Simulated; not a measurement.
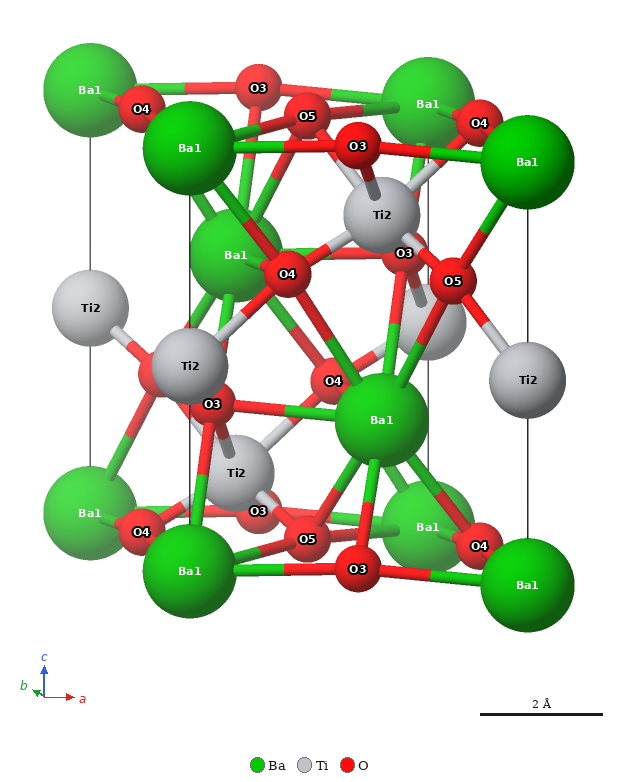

The structure as given in the input (ball-and-stick view of the cell 3 times as large as that of the calculation, set on its symmetry axes, seen at an oblique angle; atoms are numbered from 1 in the order of the input).

**Single-point calculation of BaTiO₃**

- system: BaTiO₃ (5 atoms in the cell)
- method: DFT, PBE, plane waves, PAW, no spin polarisation

The structure derives from an entry of the Crystallography Open Database. Figures and captions count atoms from 1; the log counts them from 0 in places.

### Input file
```yaml
crystal:
  lattice:
    - [2.8672961586, 1.655434209, 2.3657002557]
    - [-2.8672961586, 1.655434209, 2.3657002557]
    - [0.0, -3.3108684181, 2.3657002556]
  atoms:
    - { symbol: Ba, position: [-0.0072889368, -0.0072889368, -0.0072889368] }
    - { symbol: Ti, position: [0.4773597639, 0.4773597639, 0.4773597639] }
    - { symbol: O, position: [0.5129579933, 0.5129579933, 0.0232131863] }
    - { symbol: O, position: [0.0232131863, 0.5129579933, 0.5129579933] }
    - { symbol: O, position: [0.5129579933, 0.0232131863, 0.5129579933] }
basis:
  ecutwfc: 420
kpoints:
  mp_grid: { grid: [3, 3, 3] }
  band_path:
    path:
      - [[0.0, 0.0, 0.0], [0.5, 0.5, 0.5], [0.50688598, 0.49311402, 0.5]]
      - [[0.5, -0.49311402, 0.49311402], [0.5, 0.0, 0.0], [0.0, 0.0, 0.0], [0.49655701, -0.49655701, 0.0]]
      - [[0.50344299, 0.0, 0.49655701], [0.5, 0.0, 0.5], [0.0, 0.0, 0.0]]
    npoints: 14
hamiltonian:
  xc: pbe
scf:
  occupations: { method: fixed }
  n_extra_bands: 12
output:
  forces: true
  stress: true
  eigenvalues: true
  populations: true
  dos: { projected: true, de: 0.02, nscf_kmesh: { grid: [5, 5, 5] } }
  bader: true
```

Machine: 1 thread of Intel Xeon @ 2.50GHz (Skylake/Cascade Lake), 189 GiB of memory available, shared host.

Run as:
```bash
dft run input.yaml --threads 1 --pin off --max-ram 2560MiB --backend cpu --events-out ev --progress --plain --runs-dir out
```

### What the program printed
```
scf.n_extra_bands = 12 over 20 filled bands (N_el = 40.0): the run solves 32 bands
Engine: dft, x86_64-unknown-linux-gnu
Pseudopotentials: kind: paw
Pseudopotential: Ba, paw, valence charge 10, recommended cutoff 420 eV (normal), Ba.paw
Pseudopotential: Ti, paw, valence charge 12, recommended cutoff 420 eV (normal), Ti.paw
Pseudopotential: O, paw, valence charge 6, recommended cutoff 420 eV (normal), O.paw
Functional definition: PBE
  parameter kappa = 0.804
  parameter beta = 0.06672455060314922
  exchange = pbe_x(kappa = kappa, mu = beta*pi^2/3)
  correlation = pbe_c(beta = beta)
Crystal: 5 atoms, lattice volume = 67.374 Å³
Basis set: ecut = 420 eV, 1345 PW (Γ), exchange–correlation on 60×60×60 points (8 copies of the dense FFT grid, shifted against one another)
Bands: 32, of which v1, the nominal top of the filled ones, is band 20 counted from 1 (19 counted from 0)
Symmetry: 6 space group operations
Space group: R3m (ITA 160), of the structure as read, at distance tolerance 4.1e-5 Å
k-points: 6 of 27 (time reversal used)
Non-local potential: Ba, projectors of the file, l = 0: 3, l = 1: 2, l = 2: 2, l = 3: 2
Non-local potential: Ti, projectors of the file, l = 0: 3, l = 1: 2, l = 2: 3, l = 3: 1
Non-local potential: O, projectors of the file, l = 0: 2, l = 1: 2, l = 2: 1
PAW form: soft (Blöchl's): semilocal exchange-correlation on the pseudo side does not see the compensation charge
PAW one-centre angular grid: Ba, 194 points (default); XC on 64 Gauss nodes
PAW one-centre angular grid: Ti, 590 points (default); XC on 64 Gauss nodes
PAW one-centre angular grid: O, 110 points (default); XC on 64 Gauss nodes
Initial density: superposition of atomic densities (neutral atoms: chi_scale 0, normalization atom), corrected by the library's trained network
Initial wavefunctions: pseudopotential atomic-orbital guess
Functional: x = pbe(κ = 0.804, μ = 0.2195149727645171), c = pbe(β = 0.06672455060314922)
SCF iter   1: F=—  HF=-10159.616803 eV  |F-HF|=—  |Δ(HF+E_count)|=         —  Δρ=1.33e-3  dr2=7.00e-4  ethr=1.77e-3  ⟨swp⟩=5.2  Hψ=782  notcnv=0  defer=52
preconditioner: auto → Resta (q_TF=auto, 2.501 Å⁻¹)  ε∞=4.1  [insulator: Δε(μ)=3.048 eV  Ē_g=14.622 eV  n_scr=18 (ndim 8)  ℏωp=25.6 eV  f_vac=0.000  ε∞_Penn≈4.1]
SCF iter   2: F=—  HF=-10159.617274 eV  |F-HF|=—  |Δ(HF+E_count)|=   4.70e-4  Δρ=7.55e-4  dr2=2.33e-4  ethr=1.75e-6  ⟨swp⟩=2.0  Hψ=363  notcnv=0  defer=58
SCF iter   3: F=—  HF=-10159.617417 eV  |F-HF|=—  |Δ(HF+E_count)|=   1.43e-4  Δρ=4.48e-4  dr2=8.48e-5  ethr=5.82e-7  ⟨swp⟩=2.0  Hψ=230  notcnv=0  defer=58
SCF iter   4: F=—  HF=-10159.617693 eV  |F-HF|=—  |Δ(HF+E_count)|=   2.76e-4  Δρ=8.88e-5  dr2=2.63e-6  ethr=2.12e-7  ⟨swp⟩=2.8  Hψ=264  notcnv=0  defer=52
SCF iter   5: F=—  HF=-10159.617696 eV  |F-HF|=—  |Δ(HF+E_count)|=   3.12e-6  Δρ=3.20e-5  dr2=3.46e-7  ethr=6.56e-9  ⟨swp⟩=2.2  Hψ=268  notcnv=0  defer=53
SCF iter   6: F=-10159.617696 eV  HF=-10159.617696 eV  |F-HF|=1.66e-8  |Δ(HF+E_count)|=   3.44e-7  Δρ=6.01e-6  dr2=1.56e-8  ethr=2.50e-10  ⟨swp⟩=14.8  Hψ=1327  notcnv=0
SCF 1 converged in 6 iterations: F = -10159.617696 eV  dr2 = 1.56e-8
  greatest PAW one-centre occupation: 0.999 electrons in one spin orbital (limit 2), on the Ti atom at site 1 (counted from 0), in its partial waves of l = 0
NSCF: frozen V_eff on 101 k-points
NSCF: frozen V_eff on 19 k-points
SCF converged after 6 iterations
Free energy (F): -10159.617696 eV
Harris-Foulkes:  -10159.617696 eV  (|F-HF|=1.66e-8)
Internal energy: -10159.617696 eV  (E = F + TS)
E sigma→0 (E₀):  -10159.617696 eV
Fermi energy:    9.261493 eV
--- Per-component energies (eV) ---
  E_band       = -166.170500
  E_kinetic    = 968.678913
  E_local      = -2197.716482  (includes V_loc(G=0)·N_el)
  E_nonlocal   = 204.036480
  E_hartree    = 856.754068
  E_xc         = -490.761546
  E_vxc        = -545.125860  (∫ρ·V_xc dr)
  E_paw        = -6744.850271  (= ΣΔE_a)
  E_vpaw       = -309.562509  (= ΣTr[D̂ρ^β])
  E_aug_tail   = 0.007391  (compensation charges beyond the density's cutoff)
  E_ewald      = -2755.766248
  E_smearing   = -0.000000  (= −TS)
  E_closure    = -0.000000  (closes the sum)
  Σ components = -10159.617696   (vs F -10159.617696, Δ=0.00e0)
--- Forces (eV/Å), atoms counted from 1 ---
  atom   1  Ba     0.00000000    -0.00000000     0.00023898
  atom   2  Ti     0.00000000    -0.00000000     0.00013514
  atom   3  O      0.00000000    -0.00022502    -0.00016076
  atom   4  O      0.00019487     0.00011251    -0.00016076
  atom   5  O     -0.00019487     0.00011251    -0.00016076
  max |Σ_I F_I| component: 1.08e-4 eV/Å
--- Stress (GPa, compression-positive) ---
       -0.001894       0.000000       0.000000
        0.000000      -0.001894      -0.000000
       -0.000000      -0.000000       0.004537
  P = ⅓ Tr σ = 0.0002 GPa (0.002 kbar)
--- Band table (eV; the first three rows and the last of 6) ---
  k-point 0: bands = ["-46.6015", "-22.8816", "-22.8816", "-22.8736", "-15.2161", "-7.0983", "-6.4361", "-6.4361", "-0.3857", "-0.3845", "-0.3845", "7.3902", "7.4000", "7.4000", "8.1168", "8.1168", "8.5435", "8.7947", "8.9509", "8.9509", "12.3170", "12.3170", "12.5406", "14.2080", "14.2080", "14.7142", "14.7142", "16.4335", "18.0024", "18.0086", "18.0086", "20.5081"]
  k-point 1: bands = ["-46.6010", "-22.9105", "-22.8803", "-22.8745", "-15.1472", "-7.1903", "-6.4136", "-6.3218", "-0.2911", "-0.2817", "-0.1429", "6.2253", "7.1434", "7.1634", "7.6482", "7.6607", "8.0482", "8.1475", "8.6341", "8.7337", "12.4289", "13.0430", "13.2235", "14.1856", "15.3189", "16.0456", "16.2431", "17.8180", "18.3885", "18.7844", "19.0165", "20.2363"]
  k-point 2: bands = ["-46.6005", "-22.9107", "-22.9062", "-22.8759", "-15.0961", "-6.9477", "-6.4294", "-6.3619", "-0.4320", "-0.2768", "-0.1639", "6.0179", "6.3213", "6.4931", "7.1078", "7.2546", "7.9912", "8.4267", "8.6685", "9.1980", "13.0901", "13.1998", "13.4261", "14.5952", "16.3669", "16.8067", "17.7368", "17.8203", "18.6783", "18.8468", "19.7897", "20.2782"]
  k-point 5: bands = ["-46.6000", "-22.9100", "-22.9093", "-22.9007", "-15.0511", "-6.6519", "-6.3641", "-6.3454", "-0.7298", "-0.7250", "-0.3610", "5.8114", "6.3712", "6.4867", "6.8702", "7.2092", "7.3357", "9.0306", "9.0966", "9.1882", "13.2871", "13.6199", "13.6246", "16.0982", "16.0985", "17.1660", "17.4748", "17.5054", "18.3977", "18.4546", "20.0223", "20.3408"]
--- Löwdin populations: 5 sites ---
  site symbol       q [e]
     0     Ba      8.2329
     1     Ti     10.8190
     2      O      6.8663
     3      O      6.8663
     4      O      6.8663
  spilling = 0.008731 (of n_electrons = 40.000000)
--- Bader charges: 5 sites ---
  site symbol  charge [e]  shift [e]
     0     Ba      1.5466     0.0000
     1     Ti      2.1751     0.0049
     2      O     -1.2406     0.0016
     3      O     -1.2406     0.0016
     4      O     -1.2406     0.0016
  estimated error of the sums over rays = 3.1e-4 e
```

### File bader_charges.tsv
```
# site	symbol	x_ang	y_ang	z_ang	partial_charge_e	electrons	volume_ang3	relative_density_drop	shared_charge_e	partial_wave_shift_e
# quadrature_error_electrons = 3.1e-4
0	Ba	0.0000	0.0000	-0.0517	1.54659	54.45341	21.22	-	1.54659	0.00000
1	Ti	0.0000	0.0000	3.3879	2.17515	19.82485	7.50	-	2.17515	0.00492
2	O	0.0000	1.6215	2.4819	-1.24057	9.24057	12.88	-	-1.24057	0.00164
3	O	-1.4042	-0.8107	2.4819	-1.24058	9.24058	12.88	-	-1.24058	0.00164
4	O	1.4042	-0.8107	2.4819	-1.24059	9.24059	12.88	-	-1.24059	0.00164
```

### Results in brief

| quantity | value |
| --- | --- |
| outcome | converged |
| space group (tolerance 0.01 Å) | R3m (160) |
| electrons treated | 40 |
| free energy | −10159.6177 eV |
| Fermi energy | 9.261 eV |
| gap on the k-point mesh | 3.06 eV |
| gap on the band path | 2.77 eV |
| pressure | 0.00 GPa |
| largest force (length of the vector) | under 0.001 eV/Å |
| wall time | 2 min |
| peak memory | 0.41 GiB |

### Remarks

These settings are looser than, or depart from, a standard set-up, so the numbers are not reference values for this system.
